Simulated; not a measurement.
# TiBe2 (Fd-3m): test of the smearing width in Python

A script is to give a test of the smearing width; the system is TiBe2 (Fd-3m).

Program: an electronic-structure code through its Python package. Level of theory: DFT PBE+D3(BJ) with three-body term, plane waves, PAW. These are calculated values, not measurements.

### 1 The structure

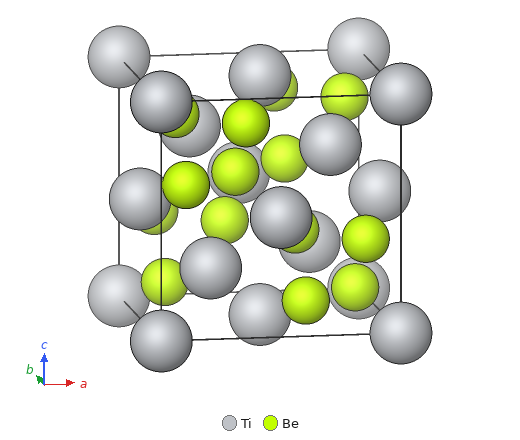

The starting structure, viewed slightly off an axis; titanium light grey, beryllium green. The cell is the conventional one. Atoms on cell faces are repeated.

The script holds or builds the structure itself.

### 2 The code

Input file tibe2_smear.py:

```python
'''How the energy of TiBe2 depends on the smearing.'''

import dft as az
import matplotlib.pyplot as plt


def main() -> None:
    tibe2 = (
        az.Lattice.fcc(6.437719)
        .space_group(227, origin_choice=1)
        .atom('Ti', [0.25, 0.75, 0.25])
        .atom('Be', [0.375, 0.125, 0.375])
        .primitive()
    )

    setup = (
        tibe2.calculation()
        .kpoints(6)
        .functional('pbe', dispersion='d3bjatm')
        .forces()
        .stress()
    )

    rows = []
    for value in [0.3, 0.2, 0.1, 0.05]:
        summary = setup.occupations('gaussian', width=value).run(threads=1).report
        rows.append((value, summary['free_energy_ev'] / len(summary['lattice']['sites']), summary['n_iterations'], sum(summary['stress_gpa'][i][i] for i in range(3)) / 3, max(abs(f) for row in summary['forces_ev_ang'] for f in row), summary['n_kpoints']))

    print('  width (eV)   F/atom (eV)    iterations       P (GPa)  max force (eV/A)      k-points')
    for row in rows:
        print(f'{str(row[0]):>12s}  {row[1]:12.5f}  {row[2]:12d}  {row[3]:12.3f}  {row[4]:16.4f}  {row[5]:12d}')

    # differences from the last row
    for row in rows[:-1]:
        shift = 1000 * (row[1] - rows[-1][1])
        print(f'{row[0]}: {shift:+.2f} meV/atom' + ('  (within 2 meV)' if abs(shift) < 2 else ''))
    plt.figure(figsize=(4.5, 3))
    plt.plot([str(row[0]) for row in rows], [1000 * (row[1] - rows[-1][1]) for row in rows], 'o-')
    plt.xlabel('width (eV)')
    plt.ylabel('F - F(last) (meV/atom)')
    plt.tight_layout()
    plt.savefig('smear.png', dpi=100)


if __name__ == '__main__':
    main()
```

### 3 Running it

On the command line:

```
> python tibe2_smear.py
```

The program printed:

```text
DeckWarning: basis.ecutwfc = 420 eV, auto-derived from the records' recommended cutoffs: set by Ti (normal level)
  width (eV)   F/atom (eV)    iterations       P (GPa)  max force (eV/A)      k-points
         0.3    -895.65689             6        -6.182            0.0000            16
         0.2    -895.64115             6        -6.292            0.0000            16
         0.1    -895.62999             6        -6.420            0.0000            16
        0.05    -895.62707             6        -6.449            0.0000            16
0.3: -29.83 meV/atom
0.2: -14.08 meV/atom
0.1: -2.92 meV/atom
```

(Warnings from the package without file and line.)

Wall time 4.9 s (1 thread, shared host).

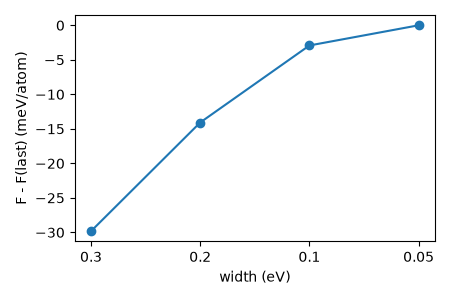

The script's own figure, smear.png.

### 4 The runs side by side

From the records of these 4 runs:

| run | width (eV) | energy from run 4 (meV/atom) | the same at zero width (meV/atom) | pressure (GPa) | SCF cycles | CPU time (s) |
| --- | --- | --- | --- | --- | --- | --- |
| 1 | 0.3 | -29.83 | -4.79 | -6.18 | 6 | 1 |
| 2 | 0.2 | -14.08 | -1.23 | -6.29 | 6 | 0.94 |
| 3 | 0.1 | -2.92 | -0.07 | -6.42 | 6 | 0.92 |
| 4 | 0.05 | 0.00 | 0.00 | -6.45 | 6 | 0.94 |

Energies are free energies F = E - TS of the smeared occupations. 

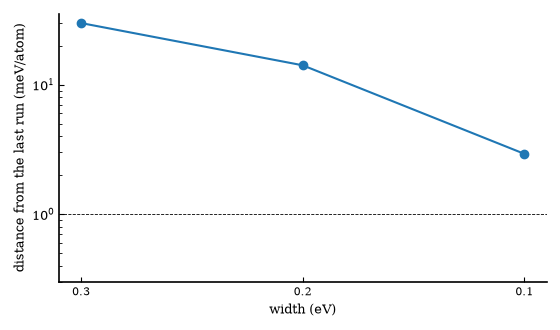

How far each run lies from the last one; the dashed line marks 1 meV/atom.

### 5 Outcome

| quantity | value |
| --- | --- |
| runs compared | 4 |
| last run but one, from the last | -2.92 meV/atom |
| within 5 meV/atom of the last run from | 0.1 |

**Reading.** Going from 0.05 to 0.3 eV changes F by -29.8 meV an atom. With this scheme F falls roughly as the square of the width; the report's estimate for zero width (energy_sigma0_ev) moves by only -4.8 meV. The pressure moves from -6.45 to -6.18 GPa. Caveats:
- For a metal this k-point mesh is coarse: on a finer one energies can move by several to tens of meV an atom and pressures by half a GPa or more, differences at one mesh by less.
- The free energy holds a sizeable smearing term, which stands for no physical temperature.
- Forces vanish by symmetry here and test nothing.
- The narrowest width needs the finest mesh, so the last row is no converged reference.
- At these settings the cell as given stands under about -6 GPa, so it isn't at this functional's equilibrium volume.
- This cell is a computed structure, which may not be the phase found in nature.
